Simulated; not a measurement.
## C₆H₃ClGe: single-point calculation

- system: C₆H₃ClGe, multiplicity 5, SMILES C#[C][Ge]([Cl])([C]#C)[C]#C
- method: UKS LC-wPBE/def2-SVP

Some settings of this run were made unusual or wrong on purpose. The geometry comes from this level: PBE0-D4/def2-TZVP.

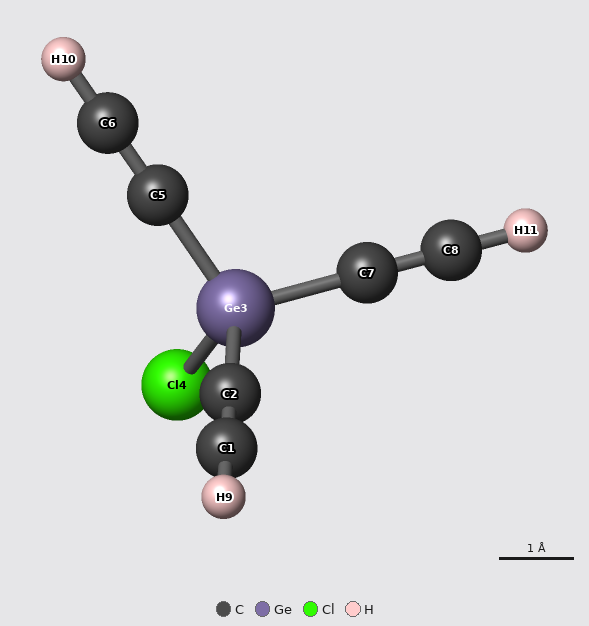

The input geometry (ball-and-stick view, seen at a tilt; atoms are numbered from 1 in the order of the input). Sticks mark near contacts.

### The input
```yaml
crystal:
  periodic: [false, false, false]
  atoms:
    - {symbol: C, position_ang: [-0.382287, -0.264328, 2.921724]}
    - {symbol: C, position_ang: [-0.440180, -0.100752, 1.730917]}
    - {symbol: Ge, position_ang: [-0.535335, 0.157471, -0.132776]}
    - {symbol: Cl, position_ang: [-2.529577, 0.757470, -0.625149]}
    - {symbol: C, position_ang: [0.642360, 1.524089, -0.675429]}
    - {symbol: C, position_ang: [1.390651, 2.400693, -1.021491]}
    - {symbol: C, position_ang: [-0.159936, -1.446717, -1.046411]}
    - {symbol: C, position_ang: [0.074633, -2.472205, -1.630780]}
    - {symbol: H, position_ang: [-0.331103, -0.409258, 3.976731]}
    - {symbol: H, position_ang: [2.053650, 3.177220, -1.328256]}
    - {symbol: H, position_ang: [0.282522, -3.380683, -2.148579]}
basis:
  gaussian: {orbitals: def2-SVP}
magnetization: {spin_polarized: true, initial_magnetization: 4}
hamiltonian: {xc: {name: LC-wPBE}}
```

Hardware: 4 threads of Arm Neoverse V1, 23 GiB of memory available, shared host.

Run as:
```bash
dft run in.yaml --threads 4 --pin off --events-out ev --progress --plain --max-ram 11315MiB
```

### Output
```
Functional definition: LC-wPBE
  name "LC-wPBE"
  cite "Vydrov & Scuseria, J. Chem. Phys. 125, 234109 (2006) doi:10.1063/1.2409292"
  cite "Heyd & Scuseria, J. Chem. Phys. 120, 7274 (2004) doi:10.1063/1.1668634"
  cite "Ernzerhof & Perdew, J. Chem. Phys. 109, 3313 (1998) doi:10.1063/1.476928"
  cite "Perdew, Burke & Ernzerhof, Phys. Rev. Lett. 77, 3865 (1996) doi:10.1103/PhysRevLett.77.3865"
  parent pbe
  parameter omega = 0.4/bohr
  exchange = pbe_x_sr(omega) + exact_x_lr(omega)
  correlation = pbe_c
1668 factors; their error is unknown
472 factors; integrals over basis functions are off by at most 1.6e-5 eV
mean field evaluation 1: about -75240.8257 eV, gradient 5.2e1 eV
mean field evaluation 2: about -75214.8933 eV, gradient 8.8e1 eV
mean field evaluation 4: about -75254.0546 eV, gradient 3.3e1 eV
mean field evaluation 8: about -75262.5804 eV, gradient 3.5e0 eV
mean field evaluation 16: about -75264.5454 eV, gradient 3.0e0 eV
mean field -75265.04928925 eV, -2765.9395448972 hartree, gradient 1.6e-5 eV, S^2 6.020972; 0 other end points of the search recorded, 0 dependent functions left out
reference -75265.04928926 eV, -2765.9395448975 hartree; 46, 42 occupied and 103, 107 virtual orbitals, 1668 factors
Total energy: -75265.04928926 eV, -2765.9395448975 hartree
```

### Outcome

```csv
quantity,value
outcome,converged
total energy,−75265.0493 eV
⟨S²⟩,6.021
SCF solution under orbital rotations,stable
wall time,6 s (CPU time 22 s)
peak memory,0.43 GiB
```

### Diagnosis

A setting was made wrong on purpose: spin. The run converged all the same; its numbers are those of the faulty input and shouldn't be used.
